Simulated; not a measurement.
**Geometry relaxation, with input and output: FeCuNi**

System: FeCuNi (P3m1, 3 atoms in the cell).
Method: DFT PBE, scalar-relativistic, plane waves, PAW, no spin polarisation.

The structure derives from a Materials Project entry. It belongs to a series of runs on one base structure; here: no spin polarisation. Figures and captions count atoms from 1; the log counts them from 0 in places.

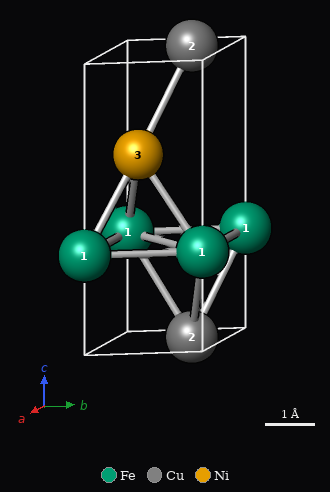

*The input geometry (ball-and-stick view of the cell of the calculation, seen slightly off an axis; atoms are numbered from 1 in the order of the input).*

**Input file**
```yaml
crystal:
  lattice:
    - [2.472918165, 0.0, 0.0]
    - [-1.2364590825, 2.1416099524, 0.0]
    - [0.0, 0.0, 6.175618]
  atoms:
    - { symbol: Fe, position: [0.0, 0.0, 0.342376] }
    - { symbol: Cu, position: [0.3333333333, 0.6666666667, 0.999859] }
    - { symbol: Ni, position: [0.6666666667, 0.3333333333, 0.657765] }
basis:
  ecutwfc: 420
kpoints:
  mp_grid: { grid: [18, 18, 8] }
hamiltonian:
  xc: pbe
scf:
  occupations: { method: gaussian, width: 0.1 }
  lower_state_search: "off"
output:
  forces: true
  stress: true
  eigenvalues: true
relax:
  adjacent_minimum: "off"
  f_tol: 0.01
  max_steps: 60
  cell: { stress_tol: 0.05 }
```

Launch command:
```bash
dft run input.yaml --threads 1 --pin off --max-ram 2560MiB --backend cpu --events-out ev --progress --plain --runs-dir out
```

**What the program printed**
```
Engine: dft, x86_64-unknown-linux-gnu
Pseudopotentials: kind: paw
Pseudopotential: Fe, paw, valence charge 16, recommended cutoff 420 eV (normal), Fe.paw
Pseudopotential: Cu, paw, valence charge 19, recommended cutoff 420 eV (normal), Cu.paw
Pseudopotential: Ni, paw, valence charge 18, recommended cutoff 420 eV (normal), Ni.paw
Functional definition: PBE
  parameter kappa = 0.804
  parameter beta = 0.06672455060314922
  exchange = pbe_x(kappa = kappa, mu = beta*pi^2/3)
  correlation = pbe_c(beta = beta)
Crystal: 3 atoms, lattice volume = 32.706 Å³
Basis set: ecut = 420 eV, 603 PW (Γ), exchange–correlation on 36×36×90 points (8 copies of the dense FFT grid, shifted against one another)
Bands: 32, of which v1, the nominal top of the filled ones, is band 27 counted from 1 (26 counted from 0)
Symmetry: 6 space group operations
Space group: P3m1 (ITA 156), of the structure as read, at distance tolerance 3.2e-5 Å
k-points: 266 of 2592 (time reversal used)
Non-local potential: Fe, projectors of the file, l = 0: 3, l = 1: 2, l = 2: 3, l = 3: 1
Non-local potential: Cu, projectors of the file, l = 0: 3, l = 1: 2, l = 2: 3, l = 3: 1
Non-local potential: Ni, projectors of the file, l = 0: 3, l = 1: 2, l = 2: 3, l = 3: 1
PAW form: soft (Blöchl's): semilocal exchange-correlation on the pseudo side does not see the compensation charge
PAW one-centre angular grid: Fe, 590 points (default); XC on 64 Gauss nodes
PAW one-centre angular grid: Cu, 590 points (default); XC on 64 Gauss nodes
PAW one-centre angular grid: Ni, 590 points (default); XC on 64 Gauss nodes
Initial density: superposition of atomic densities (neutral atoms: chi_scale 0, normalization atom), corrected by the library's trained network
Initial wavefunctions: pseudopotential atomic-orbital guess
Functional: x = pbe(κ = 0.804, μ = 0.2195149727645171), c = pbe(β = 0.06672455060314922)
SCF iter   1: F=—  HF=-16944.828744 eV  |F-HF|=—  |Δ(HF+E_count)|=         —  Δρ=2.15e-2  dr2=1.89e-1  ethr=1.77e-3  ⟨swp⟩=5.0  Hψ=27576  notcnv=0
preconditioner: auto → Kerker (q_TF=auto, 2.957 Å⁻¹)  [metal: Δε(μ)=0.001 eV  Ē_g=7.095 eV  σ=0.100 eV  W_gap=0.00  n_scr=10 (ndim 8)  ℏωp=35.0 eV  f_vac=0.000  D(μ)=4.90/eV (n_scr^D=82)]
SCF iter   2: F=—  HF=-16944.824195 eV  |F-HF|=—  |Δ(HF+E_count)|=   4.55e-3  Δρ=8.79e-3  dr2=4.15e-2  ethr=3.57e-4  ⟨swp⟩=1.0  Hψ=10644  notcnv=0
SCF iter   3: F=—  HF=-16944.822454 eV  |F-HF|=—  |Δ(HF+E_count)|=   1.74e-3  Δρ=2.65e-3  dr2=5.74e-3  ethr=7.82e-5  ⟨swp⟩=1.0  Hψ=8376  notcnv=0
SCF iter   4: F=—  HF=-16944.822164 eV  |F-HF|=—  |Δ(HF+E_count)|=   2.89e-4  Δρ=6.66e-4  dr2=3.62e-4  ethr=1.08e-5  ⟨swp⟩=1.0  Hψ=8389  notcnv=0
SCF iter   5: F=—  HF=-16944.822138 eV  |F-HF|=—  |Δ(HF+E_count)|=   2.59e-5  Δρ=7.25e-4  dr2=1.45e-4  ethr=6.83e-7  ⟨swp⟩=2.1  Hψ=13635  notcnv=0
SCF iter   6: F=—  HF=-16944.822106 eV  |F-HF|=—  |Δ(HF+E_count)|=   3.21e-5  Δρ=1.23e-4  dr2=3.47e-6  ethr=2.74e-7  ⟨swp⟩=2.1  Hψ=11803  notcnv=0
SCF iter   7: F=—  HF=-16944.822113 eV  |F-HF|=—  |Δ(HF+E_count)|=   6.25e-6  Δρ=5.39e-5  dr2=2.13e-6  ethr=6.56e-9  ⟨swp⟩=2.0  Hψ=12788  notcnv=0
SCF iter   8: F=—  HF=-16944.822112 eV  |F-HF|=—  |Δ(HF+E_count)|=   1.48e-7  Δρ=2.52e-5  dr2=2.59e-7  ethr=4.02e-9  ⟨swp⟩=1.0  Hψ=8441  notcnv=0
SCF iter   9: F=-16944.822112 eV  HF=-16944.822112 eV  |F-HF|=4.33e-8  |Δ(HF+E_count)|=   1.49e-8  Δρ=8.86e-6  dr2=4.34e-8  ethr=1.89e-10  ⟨swp⟩=5.7  Hψ=32961  notcnv=0
SCF 1 converged in 9 iterations: F = -16944.822112 eV  dr2 = 4.34e-8
  greatest PAW one-centre occupation: 1.000 electrons in one spin orbital (limit 2), on the Ni atom at site 2 (counted from 0), in its partial waves of l = 1
relax step   1: F+E_penalty+E_count = -16944.82211236 eV  Δ(F+E_penalty+E_count) = +0.000e0 eV  max|allowed force component| = 2.998e-2 eV/Å  Δτ_max = 0.0000 Å  P = +1.822 GPa  Ω = 32.706 Å³  (9 SCF iters, dr2 threshold 1.00e-7 eV, accepted)
Crystal: 3 atoms, lattice volume = 32.856 Å³
Initial density: handed on by an earlier stage of this run
Initial wavefunctions: those handed on with the density
iter 1 solved again at ethr=4.29e-6 eV; its pass at ethr=3.10e-3 eV (dr2=2.27e-3 eV) is discarded
SCF iter   1: F=—  HF=-16944.823547 eV  |F-HF|=—  |Δ(HF+E_count)|=         —  Δρ=2.27e-3  dr2=2.24e-3  ethr=4.29e-6  ⟨swp⟩=1.5  Hψ=31209  notcnv=0
preconditioner: auto → Kerker (q_TF=auto, 2.955 Å⁻¹)  [metal: Δε(μ)=0.003 eV  Ē_g=7.045 eV  σ=0.100 eV  W_gap=0.01  n_scr=10 (ndim 8)  ℏωp=34.9 eV  f_vac=0.000  D(μ)=4.79/eV (n_scr^D=70)]
SCF iter   2: F=—  HF=-16944.823384 eV  |F-HF|=—  |Δ(HF+E_count)|=   1.63e-4  Δρ=6.07e-4  dr2=4.43e-4  ethr=4.23e-6  ⟨swp⟩=1.0  Hψ=8512  notcnv=0
SCF iter   3: F=—  HF=-16944.823339 eV  |F-HF|=—  |Δ(HF+E_count)|=   4.49e-5  Δρ=4.26e-4  dr2=2.01e-4  ethr=8.36e-7  ⟨swp⟩=1.0  Hψ=8514  notcnv=0
SCF iter   4: F=—  HF=-16944.823321 eV  |F-HF|=—  |Δ(HF+E_count)|=   1.83e-5  Δρ=1.23e-4  dr2=1.32e-5  ethr=3.80e-7  ⟨swp⟩=1.0  Hψ=8512  notcnv=0
SCF iter   5: F=—  HF=-16944.823320 eV  |F-HF|=—  |Δ(HF+E_count)|=   7.64e-7  Δρ=3.76e-5  dr2=8.10e-7  ethr=2.49e-8  ⟨swp⟩=1.7  Hψ=12166  notcnv=0
SCF iter   6: F=-16944.823320 eV  HF=-16944.823320 eV  |F-HF|=1.26e-7  |Δ(HF+E_count)|=   8.44e-8  Δρ=1.81e-5  dr2=1.52e-7  ethr=5.66e-10  ⟨swp⟩=5.0  Hψ=35530  notcnv=0
SCF 2 converged in 6 iterations: F = -16944.823320 eV  dr2 = 1.52e-7
relax step   2: F+E_penalty+E_count = -16944.82331999 eV  Δ(F+E_penalty+E_count) = -1.208e-3 eV  max|allowed force component| = 1.729e-2 eV/Å  Δτ_max = 0.0005 Å  P = +0.857 GPa  Ω = 32.856 Å³  energy of the carried Pulay correction = -8.789e-5 eV  (6 SCF iters, dr2 threshold 3.00e-7 eV, accepted)
Crystal: 3 atoms, lattice volume = 32.991 Å³
iter 1 solved again at ethr=3.02e-6 eV; its pass at ethr=3.10e-3 eV (dr2=1.60e-3 eV) is discarded
SCF iter   1: F=—  HF=-16944.823809 eV  |F-HF|=—  |Δ(HF+E_count)|=         —  Δρ=1.91e-3  dr2=1.58e-3  ethr=3.02e-6  ⟨swp⟩=2.2  Hψ=34907  notcnv=0
preconditioner: auto → Kerker (q_TF=auto, 2.953 Å⁻¹)  [metal: Δε(μ)=0.002 eV  Ē_g=7.017 eV  σ=0.100 eV  W_gap=0.01  n_scr=10 (ndim 8)  ℏωp=34.8 eV  f_vac=0.000  D(μ)=4.82/eV (n_scr^D=70)]
SCF iter   2: F=—  HF=-16944.823691 eV  |F-HF|=—  |Δ(HF+E_count)|=   1.18e-4  Δρ=5.07e-4  dr2=3.14e-4  ethr=2.97e-6  ⟨swp⟩=1.0  Hψ=8512  notcnv=0
SCF iter   3: F=—  HF=-16944.823658 eV  |F-HF|=—  |Δ(HF+E_count)|=   3.31e-5  Δρ=3.59e-4  dr2=1.46e-4  ethr=5.92e-7  ⟨swp⟩=1.0  Hψ=8513  notcnv=0
SCF iter   4: F=—  HF=-16944.823634 eV  |F-HF|=—  |Δ(HF+E_count)|=   2.34e-5  Δρ=9.95e-5  dr2=9.83e-6  ethr=2.76e-7  ⟨swp⟩=1.0  Hψ=8512  notcnv=0
SCF iter   5: F=—  HF=-16944.823634 eV  |F-HF|=—  |Δ(HF+E_count)|=   5.20e-7  Δρ=2.82e-5  dr2=6.31e-7  ethr=1.86e-8  ⟨swp⟩=1.3  Hψ=9249  notcnv=0
SCF iter   6: F=-16944.823634 eV  HF=-16944.823634 eV  |F-HF|=6.80e-8  |Δ(HF+E_count)|=   4.93e-8  Δρ=1.72e-5  dr2=9.19e-8  ethr=5.66e-10  ⟨swp⟩=5.0  Hψ=34890  notcnv=0
SCF 3 converged in 6 iterations: F = -16944.823634 eV  dr2 = 9.19e-8
relax step   3: F+E_penalty+E_count = -16944.82363393 eV  Δ(F+E_penalty+E_count) = -3.139e-4 eV  max|allowed force component| = 2.288e-3 eV/Å  Δτ_max = 0.0008 Å  P = +0.009 GPa  Ω = 32.991 Å³  energy of the carried Pulay correction = -1.662e-4 eV  (6 SCF iters, dr2 threshold 3.00e-7 eV, accepted)
Initial wavefunctions: pseudopotential atomic-orbital guess (no wavefunctions were taken with the density)
iter 1 solved again at ethr=6.24e-9 eV; its pass at ethr=3.10e-3 eV (dr2=3.31e-6 eV) is discarded
SCF iter   1: F=—  HF=-16944.823695 eV  |F-HF|=—  |Δ(HF+E_count)|=         —  Δρ=3.93e-4  dr2=1.17e-6  ethr=6.24e-9  ⟨swp⟩=4.0  Hψ=56131  notcnv=0
preconditioner: auto → Kerker (q_TF=auto, 2.953 Å⁻¹)  [metal: Δε(μ)=0.003 eV  Ē_g=7.011 eV  σ=0.100 eV  W_gap=0.02  n_scr=10 (ndim 8)  ℏωp=34.8 eV  f_vac=0.000  D(μ)=4.83/eV (n_scr^D=70)]
SCF iter   2: F=—  HF=-16944.823772 eV  |F-HF|=—  |Δ(HF+E_count)|=   7.66e-5  Δρ=2.01e-4  dr2=4.42e-7  ethr=2.21e-9  ⟨swp⟩=1.0  Hψ=8512  notcnv=0
SCF iter   3: F=—  HF=-16944.823799 eV  |F-HF|=—  |Δ(HF+E_count)|=   2.76e-5  Δρ=1.11e-5  dr2=1.41e-8  ethr=8.34e-10  ⟨swp⟩=1.0  Hψ=8512  notcnv=0
SCF iter   4: F=—  HF=-16944.823799 eV  |F-HF|=—  |Δ(HF+E_count)|=   2.14e-8  Δρ=4.49e-6  dr2=1.39e-8  ethr=2.65e-11  ⟨swp⟩=2.0  Hψ=15368  notcnv=0
SCF iter   5: F=—  HF=-16944.823799 eV  |F-HF|=—  |Δ(HF+E_count)|=   1.97e-9  Δρ=2.13e-6  dr2=3.93e-9  ethr=2.63e-11  ⟨swp⟩=1.0  Hψ=8512  notcnv=0
SCF iter   6: F=—  HF=-16944.823799 eV  |F-HF|=—  |Δ(HF+E_count)|=  2.87e-10  Δρ=8.38e-7  dr2=4.62e-10  ethr=7.41e-12  ⟨swp⟩=1.0  Hψ=8512  notcnv=0
SCF iter   7: F=—  HF=-16944.823799 eV  |F-HF|=—  |Δ(HF+E_count)|=  6.18e-11  Δρ=2.63e-7  dr2=4.43e-11  ethr=1.00e-12  ⟨swp⟩=1.0  Hψ=8515  notcnv=0
SCF iter   8: F=-16944.823799 eV  HF=-16944.823799 eV  |F-HF|=3.64e-12  |Δ(HF+E_count)|=  1.09e-11  Δρ=1.26e-7  dr2=5.17e-12  ethr=1.00e-12  ⟨swp⟩=5.1  Hψ=38170  notcnv=0
SCF 4 converged in 8 iterations: F = -16944.823799 eV  dr2 = 5.17e-12
relax step   4: F+E_penalty+E_count = -16944.82379948 eV  Δ(F+E_penalty+E_count) = -1.656e-4 eV  max|allowed force component| = 2.310e-3 eV/Å  Δτ_max = 0.0000 Å  P = +0.004 GPa  Ω = 32.991 Å³  stress off target by 4.04e-2 GPa  SCF on the basis re-selected at this cell (its energy is not comparable with the rows above)  (8 SCF iters)
```

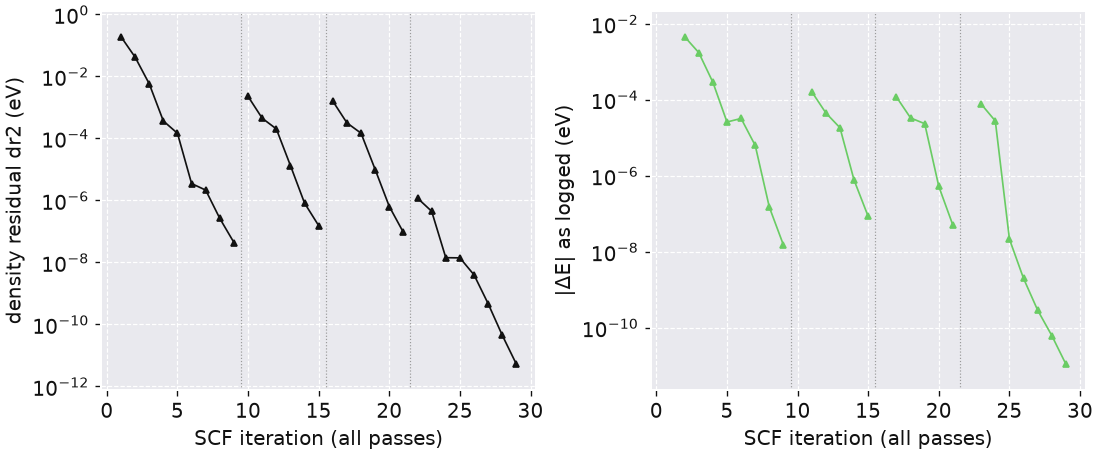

*Convergence of the self-consistent field: density residual dr2 and size of the energy change against the SCF iteration. The dotted lines part the SCF passes of the relaxation: geometry steps, rejected trials and re-solves on a re-selected basis.*

The passes take 9, 6, 6 and 8 iterations.

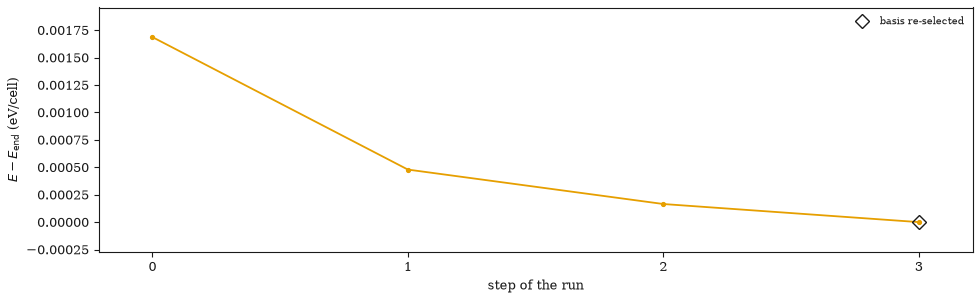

*Progress of the relaxation, step by step (the first geometry is step 0 here and step 1 in the log).*

The atoms keep their places relative to the cell (all moves are under 0.005 Å). Cell: a = b 2.473 → 2.481 Å (+0.3 %), c 6.176 → 6.187 Å (+0.2 %). Volume +0.9 %. Distances before and after: Ni3–Ni3 2.473 → 2.481 Å, Cu2–Cu2 2.473 → 2.481 Å, Fe1–Fe1 2.473 → 2.481 Å, Cu2–Ni3 2.550 → 2.557 Å. The space group stays P3m1 (No. 156). The energy falls by 1.5 meV per cell of the calculation in 2 geometry steps. The largest force component goes from 0.03 to 0.0023 eV/Å. The pressure goes from 1.82 to 0.00 GPa. A last SCF at the same geometry on a re-selected plane-wave basis shifts the energy by −0.2 meV per cell of the calculation. (Atoms are counted from 1 in the order of the input.)

```
basis re-selected at this cell: Δ(F+E_penalty+E_count) = -1.656e-4 eV, ΔP = -0.005 GPa vs the last step (what re-selecting the basis moved, of the pressure what is left beyond the Pulay correction that the steps carried, after the strain that the cell walked since its last selection, with what the two solves' SCF thresholds leave and, on support functions, any second-order correction that the steps lacked; it is no measure of the basis error at this ecutwfc). This SCF's stress stands 4.04e-2 GPa from its target on what of the cell is left free (relax.cell.stress_tol is 5.00e-2 GPa) and its largest allowed force component is 2.31e-3 eV/Å (relax.f_tol is 1.00e-2 eV/Å): within both
SCF converged after 8 iterations
Free energy (F): -16944.823799 eV
Harris-Foulkes:  -16944.823799 eV  (|F-HF|=3.64e-12)
Internal energy: -16944.799654 eV  (E = F + TS)
E sigma→0 (E₀):  -16944.811727 eV
Entropy (-TS):   -0.024146 eV (-8.049 meV/atom)
Fermi energy:    18.429335 eV
--- Per-component energies (eV) ---
  E_band       = -822.534899
  E_kinetic    = 935.560168
  E_local      = -9461.042706  (includes V_loc(G=0)·N_el)
  E_nonlocal   = 1238.158297
  E_hartree    = 4055.949862
  E_xc         = -293.605352
  E_vxc        = -378.586464  (∫ρ·V_xc dr)
  E_paw        = -4654.345644  (= ΣΔE_a)
  E_vpaw       = -1268.525543  (= ΣTr[D̂ρ^β])
  E_aug_tail   = 0.001719  (compensation charges beyond the density's cutoff)
  E_ewald      = -8765.475998
  E_smearing   = -0.024146  (= −TS)
  E_closure    = 0.000000  (closes the sum)
  Σ components = -16944.823799   (vs F -16944.823799, Δ=0.00e0)
--- Forces (eV/Å), atoms counted from 1 ---
  atom   1  Fe     0.00000000     0.00000000    -0.00181298
  atom   2  Cu    -0.00000000    -0.00000000     0.00231044
  atom   3  Ni    -0.00000000    -0.00000000    -0.00049754
  max |Σ_I F_I| component: 8.52e-8 eV/Å
--- Stress (GPa, compression-positive) ---
        0.026270       0.000000       0.000000
        0.000000       0.026270       0.000000
        0.000000       0.000000      -0.040429
  P = ⅓ Tr σ = 0.0040 GPa (0.040 kbar)
--- Band table (eV; the first three rows and the last of 266) ---
  k-point 0: bands = ["-94.1796", "-84.7820", "-68.5422", "-51.5555", "-51.4784", "-51.4784", "-45.2107", "-45.0626", "-45.0626", "-34.6168", "-34.3815", "-34.3815", "9.2644", "12.4585", "12.9539", "15.4293", "15.5164", "15.5164", "16.0129", "16.1920", "16.1920", "16.6132", "16.6132", "16.7535", "17.1355", "17.1355", "17.7723", "17.7723", "18.7435", "18.7435", "27.8014", "29.3317"]
  k-point 1: bands = ["-94.1797", "-84.7820", "-68.5422", "-51.5555", "-51.4784", "-51.4784", "-45.2107", "-45.0626", "-45.0626", "-34.6168", "-34.3816", "-34.3816", "9.3296", "12.0755", "13.1899", "15.4048", "15.5166", "15.5166", "16.1582", "16.1987", "16.1987", "16.6163", "16.6163", "16.8261", "17.1177", "17.1177", "17.7731", "17.7731", "18.7512", "18.7512", "26.7539", "30.5286"]
  k-point 2: bands = ["-94.1797", "-84.7820", "-68.5422", "-51.5555", "-51.4784", "-51.4784", "-45.2107", "-45.0626", "-45.0626", "-34.6168", "-34.3816", "-34.3816", "9.5224", "11.4729", "13.4132", "15.3855", "15.5167", "15.5167", "16.2161", "16.2161", "16.3444", "16.6232", "16.6232", "17.0749", "17.0749", "17.1442", "17.7745", "17.7745", "18.7693", "18.7693", "25.4100", "32.3550"]
  k-point 265: bands = ["-94.1641", "-84.7556", "-68.4726", "-51.5591", "-51.5591", "-51.5395", "-45.1850", "-45.1847", "-45.1842", "-34.6482", "-34.6480", "-34.5559", "14.7730", "14.7751", "14.7904", "14.8180", "14.9629", "15.0543", "15.5744", "15.7201", "16.0613", "16.7365", "17.1798", "17.4141", "17.9971", "18.2493", "18.7266", "23.0528", "23.3218", "23.8279", "24.9724", "25.3668"]
--- Relaxed structure (3 steps of the walk, 3 accepted, 1 SCFs on fresh bases) ---
  F+E_penalty+E_count = -16944.82379948 eV   max|allowed force component| = 2.310e-3 eV/Å   (the final SCF, on the basis selected at the relaxed cell)
  cell:  # Å, volume = 32.9908 Å³
    - [2.481316663242895, -9.928465311647405e-34, 1.6736754389848332e-18]
    - [-1.2406583316214475, 2.1488832652019845, -8.368377194924163e-19]
    - [4.179669312704585e-18, 9.2978828553182e-34, 6.187247789572095]
  atoms:
    - { symbol: Fe, position: [-2.8569091676086225e-20, -6.213849034627275e-35, 0.34228676275480335] }
    - { symbol: Cu, position: [0.3333333333333333, 0.6666666666666666, 1.000062971997118] }
    - { symbol: Ni, position: [0.6666666666666666, 0.3333333333333333, 0.6576502652480789] }
```

**Trajectory as extended XYZ (Å, eV, eV/Å), 4 frames, from step=1 to step=4**
```
3
Lattice="2.4729 0.0000 0.0000 -1.2365 2.1416 0.0000 0.0000 0.0000 6.1756" Properties=species:S:1:pos:R:3:forces:R:3 step=1 energy=-16944.82211 pressure_GPa=1.82
Fe    0.0000    0.0000    2.1144    0.0000   0.0000  -0.0300
Cu    0.0000    1.4277    6.1747    0.0000   0.0000   0.0153
Ni    1.2365    0.7139    4.0621    0.0000   0.0000   0.0148
3
Lattice="2.4772 0.0000 0.0000 -1.2386 2.1453 0.0000 0.0000 0.0000 6.1825" Properties=species:S:1:pos:R:3:forces:R:3 step=2 energy=-16944.82332 pressure_GPa=0.86
Fe    0.0000    0.0000    2.1166    0.0000   0.0000  -0.0173
Cu    0.0000    1.4302    6.1822    0.0000   0.0000   0.0106
Ni    1.2386    0.7151    4.0663    0.0000   0.0000   0.0066
3
Lattice="2.4813 0.0000 0.0000 -1.2407 2.1489 0.0000 0.0000 0.0000 6.1872" Properties=species:S:1:pos:R:3:forces:R:3 step=3 energy=-16944.82363 pressure_GPa=0.01
Fe    0.0000    0.0000    2.1178    0.0000   0.0000  -0.0020
Cu    0.0000    1.4326    6.1876    0.0000   0.0000   0.0023
Ni    1.2407    0.7163    4.0690    0.0000   0.0000  -0.0004
3
Lattice="2.4813 0.0000 0.0000 -1.2407 2.1489 0.0000 0.0000 0.0000 6.1872" Properties=species:S:1:pos:R:3:forces:R:3 step=4 energy=-16944.82380 pressure_GPa=0.00
Fe    0.0000    0.0000    2.1178    0.0000   0.0000  -0.0018
Cu    0.0000    1.4326    6.1876    0.0000   0.0000   0.0023
Ni    1.2407    0.7163    4.0690    0.0000   0.0000  -0.0005
```

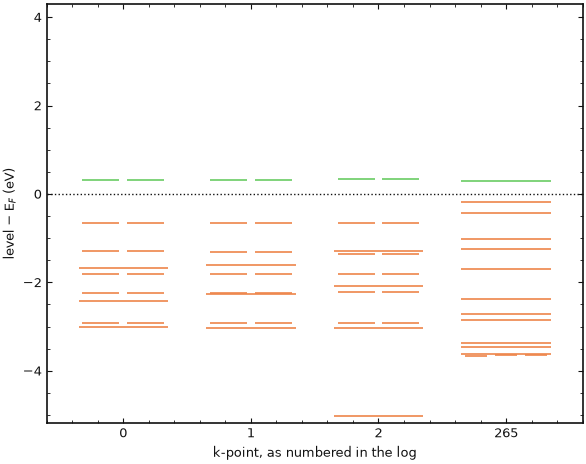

*Kohn–Sham levels near the Fermi level (dotted) at the few k-points that the log prints; levels within 0.02 eV of each other stand side by side.*

The system is metallic on the full mesh.

**Summary**

| quantity | value |
| --- | --- |
| outcome | converged |
| space group (tolerance 0.01 Å) | P3m1 (156) |
| electrons treated | 53 |
| free energy | −16944.8238 eV |
| Fermi energy | 18.429 eV |
| gap on the k-point mesh | none (metallic) |
| pressure | 0.00 GPa |
| final volume | 32.99 Å³ |
| largest force (length of the vector) at the end | 0.002 eV/Å |
| final cell | a = 2.481 Å, b = 2.481 Å, c = 6.187 Å, α = 90.00°, β = 90.00°, γ = 120.00° |
| hardware | 1 thread of AMD EPYC (Zen 3), 64 GiB of memory available, shared host |
| wall time | 90 s |
| peak memory | 0.59 GiB |

The run has no spin polarisation, so a magnetic state may lie lower.
